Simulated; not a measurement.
Au: single-point calculation

System: Au (Im-3m, 1 atom in the cell).
Method: DFT, PBEsol, dispersion d4, plane waves, PAW, Ueff = 5 eV on Au d, no spin polarisation.

The structure derives from a Materials Project entry. Figures and captions count atoms from 1; the log counts them from 0 in places.

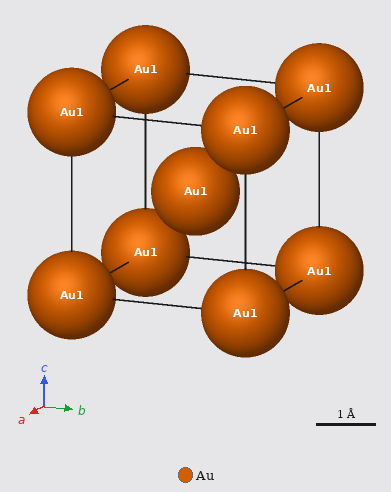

Figure 1. The structure as given in the input (spheres-only view of the cell 2 times as large as that of the calculation, set on its symmetry axes, seen slightly off an axis; atoms are numbered from 1 in the order of the input).

### Summary

- outcome: converged
- space group (tolerance 0.01 Å): Im-3m (229)
- electrons treated: 19
- free energy: −13007.4938 eV
- Fermi energy: 20.986 eV
- gap on the k-point mesh: none (metallic)
- pressure: 0.08 GPa
- largest force (length of the vector): under 0.001 eV/Å
- hardware: 1 thread of AMD EPYC (Zen 5), 64 GiB of memory available, shared host
- wall time: 2.6 s
- peak memory: 0.39 GiB

### Remarks

Settings chosen away from the usual ones: hamiltonian.dispersion set to d4; hamiltonian.hubbard set to {"sites": [{"species": "Au", "l": "d", "u_eff": 5.0}], "double_counting": "amf"}. Results for this metal are sensitive to the k-point mesh. Spin–orbit coupling is left out, which matters for Au.

### Input
```yaml
crystal:
  lattice:
    - [-1.610854296, 1.610854296, 1.610854296]
    - [1.610854296, -1.610854296, 1.610854296]
    - [1.610854296, 1.610854296, -1.610854296]
  atoms:
    - { symbol: Au, position: [0.0, 0.0, 0.0] }
basis:
  ecutwfc: 420
kpoints:
  mp_grid: { grid: [20, 20, 20] }
hamiltonian:
  xc: pbesol
  dispersion: d4
  hubbard: { sites: [{ species: Au, l: d, u_eff: 5.0 }], double_counting: amf }
scf:
  occupations: { method: fermi_dirac, width: 0.15 }
output:
  forces: true
  eigenvalues: true
  stress: true
```

Launched with:
```bash
dft run input.yaml --threads 1 --pin off --max-ram 3072MiB --backend cpu --events-out ev --progress --plain --runs-dir out
```

### The program's output
```
Au: projections on atomic orbitals take those of the free atom [Kr 4d10 4f14] 5s2 5p6 5d10 6s1, of charge +0.00 (hamiltonian.pseudopotentials.projection_atoms); the dataset's partial waves leave at most 9.9e-5 of an orbital's norm unspanned inside its sphere
Engine: dft, x86_64-unknown-linux-gnu
Pseudopotentials: kind: paw
Pseudopotential: Au, paw, valence charge 19, recommended cutoff 420 eV (normal), Au.paw
Functional definition: PBEsol
  exchange = pbesol_x
  correlation = pbesol_c
Crystal: 1 atoms, lattice volume = 16.720 Å³
Basis set: ecut = 420 eV, 321 PW (Γ), exchange–correlation on 40×40×40 points (8 copies of the dense FFT grid, shifted against one another)
Bands: 14, of which v1, the nominal top of the filled ones, is band 10 counted from 1 (9 counted from 0)
Symmetry: 48 space group operations
Space group: Im-3m (ITA 229), of the structure as read, at distance tolerance 2.6e-5 Å
k-points: 256 of 8000
Non-local potential: Au, projectors of the file, l = 0: 3, l = 1: 2, l = 2: 2, l = 3: 1
PAW form: soft (Blöchl's): semilocal exchange-correlation on the pseudo side does not see the compensation charge
PAW frozen core: Au, regenerated for the run's functional, and the local potential with it (the file was generated under x = pbe(κ = 0.804, μ = 0.2195149727645171), c = pbe(β = 0.06672455060314922))
PAW one-centre angular grid: Au, 590 points (default); XC on 64 Gauss nodes
Initial density: superposition of atomic densities (chi_scale 0.1, normalization cell)
Initial wavefunctions: pseudopotential atomic-orbital guess
Functional: x = pbesol(κ = 0.804, μ = 0.12345679012345678), c = pbesol(β = 0.046)
SCF iter   1: F=—  HF=-13007.824098 eV  |F-HF|=—  |Δ(HF+E_count)|=         —  Δρ=7.77e-2  dr2=1.07e0  ethr=3.10e-3  ⟨swp⟩=4.2  Hψ=17035  notcnv=0
preconditioner: auto → Kerker (q_TF=auto, 2.787 Å⁻¹)  [metal: Δε(μ)=0.082 eV  Ē_g=15.934 eV  σ=0.150 eV  W_gap=0.13  n_scr=12 (ndim 8)  ℏωp=30.1 eV  f_vac=0.000  D(μ)=0.26/eV (n_scr^D=0)]
SCF iter   2: F=—  HF=-13007.556427 eV  |F-HF|=—  |Δ(HF+E_count)|=   2.68e-1  Δρ=3.52e-2  dr2=2.12e-1  ethr=3.10e-3  ⟨swp⟩=2.0  Hψ=6729  notcnv=0  defer=8
SCF iter   3: F=—  HF=-13007.492596 eV  |F-HF|=—  |Δ(HF+E_count)|=   6.38e-2  Δρ=8.42e-3  dr2=6.26e-3  ethr=1.12e-3  ⟨swp⟩=2.2  Hψ=5805  notcnv=0  defer=8
SCF iter   4: F=—  HF=-13007.493808 eV  |F-HF|=—  |Δ(HF+E_count)|=   1.21e-3  Δρ=1.22e-3  dr2=1.14e-4  ethr=3.29e-5  ⟨swp⟩=2.7  Hψ=5936  notcnv=0  defer=8
SCF iter   5: F=—  HF=-13007.493835 eV  |F-HF|=—  |Δ(HF+E_count)|=   2.79e-5  Δρ=1.92e-4  dr2=4.76e-6  ethr=5.99e-7  ⟨swp⟩=1.0  Hψ=3623  notcnv=0  defer=8
SCF iter   6: F=—  HF=-13007.493837 eV  |F-HF|=—  |Δ(HF+E_count)|=   1.46e-6  Δρ=3.47e-5  dr2=8.80e-8  ethr=5.26e-10  ⟨swp⟩=4.3  Hψ=18074  notcnv=0
SCF iter   7: F=-13007.493837 eV  HF=-13007.493837 eV  |F-HF|=7.62e-9  |Δ(HF+E_count)|=   1.40e-8  Δρ=9.35e-6  dr2=1.25e-8  ethr=4.63e-10  ⟨swp⟩=2.0  Hψ=13035  notcnv=0
SCF 1 converged in 7 iterations: F = -13007.493837 eV  dr2 = 1.25e-8
  greatest PAW one-centre occupation: 1.001 electrons in one spin orbital (limit 2), on the Au atom at site 0 (counted from 0), in its partial waves of l = 0
```

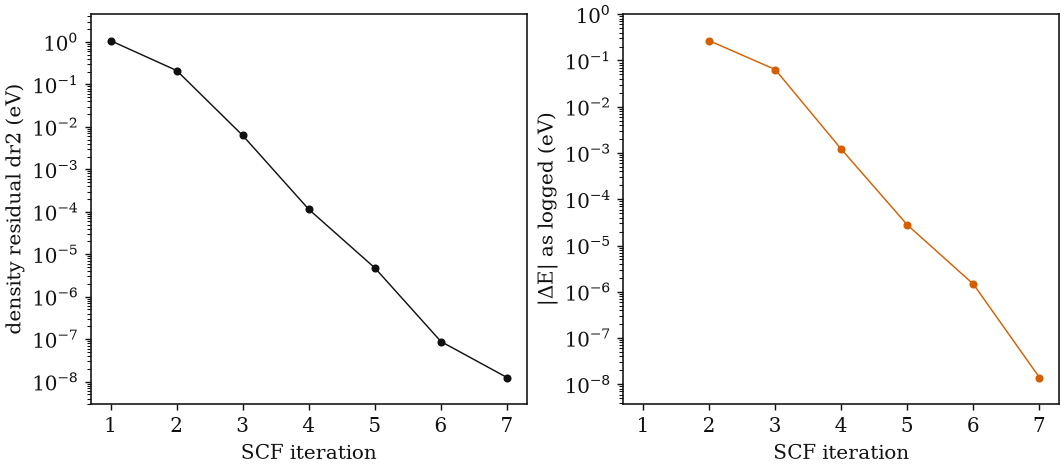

Figure 2. Convergence of the self-consistent field: density residual dr2 and size of the energy change against the SCF iteration. The residual falls at every step.

```
SCF converged after 7 iterations
Free energy (F): -13007.493837 eV
Harris-Foulkes:  -13007.493837 eV  (|F-HF|=7.62e-9)
Internal energy: -13007.475026 eV  (E = F + TS)
E sigma→0 (E₀):  -13007.484432 eV
Entropy (-TS):   -0.018811 eV (-18.811 meV/atom)
Fermi energy:    20.986039 eV
--- Per-component energies (eV) ---
  E_band       = -202.295289
  E_kinetic    = 605.150469
  E_local      = -1676.532618  (includes V_loc(G=0)·N_el)
  E_nonlocal   = 77.420503
  E_hartree    = 715.092868
  E_xc         = -226.897202
  E_vxc        = -275.029657  (∫ρ·V_xc dr)
  E_hubbard    = -0.005449  (on-site DFT+U / exact-exchange correction)
  E_vhub       = -0.010900  (the Hubbard potential's part of the band-sum identity)
  E_paw        = -9565.633650  (= ΣΔE_a)
  E_vpaw       = -363.474545  (= ΣTr[D̂ρ^β])
  E_aug_tail   = 0.001374  (compensation charges beyond the density's cutoff)
  E_ewald      = -2935.977117
  E_disp       = -0.403683  (pairwise vdW)
  E_core_change = 0.309479  (= ΣΔE_core)
  E_smearing   = -0.018811  (= −TS)
  E_closure    = -0.000000  (closes the sum)
  Σ components = -13007.493837   (vs F -13007.493837, Δ=0.00e0)
DFT+U double counting: amf (around mean field; hamiltonian.hubbard.double_counting)
--- Forces (eV/Å), atoms counted from 1 ---
  atom   1  Au    -0.00000000     0.00000000    -0.00000000
  max |Σ_I F_I| component: 5.75e-32 eV/Å
--- Stress (GPa, compression-positive) ---
        0.075956      -0.000000       0.000000
        0.000000       0.075956      -0.000000
       -0.000000      -0.000000       0.075956
  P = ⅓ Tr σ = 0.0760 GPa (0.760 kbar)
--- Band table (eV; the first three rows and the last of 256) ---
  k-point 0: bands = ["-84.6143", "-35.8996", "-35.8996", "-35.8996", "10.8565", "16.0670", "16.0670", "16.0670", "17.9361", "17.9361", "37.3836", "37.3836", "37.3836", "45.6307"]
  k-point 1: bands = ["-84.6139", "-35.9057", "-35.9018", "-35.8995", "10.9512", "16.0357", "16.0695", "16.1351", "17.8972", "17.9383", "37.3947", "37.4141", "37.5067", "44.1740"]
  k-point 2: bands = ["-84.6129", "-35.9233", "-35.9081", "-35.8993", "11.2293", "15.9460", "16.0728", "16.3366", "17.7993", "17.9455", "37.3068", "37.4413", "37.8680", "42.7728"]
  k-point 255: bands = ["-84.5874", "-36.0868", "-36.0868", "-36.0868", "13.8661", "13.8661", "19.2996", "19.2996", "19.2996", "27.2502", "27.2502", "27.2502", "30.9462", "37.1487"]
Occupation matrices written to [file]
```
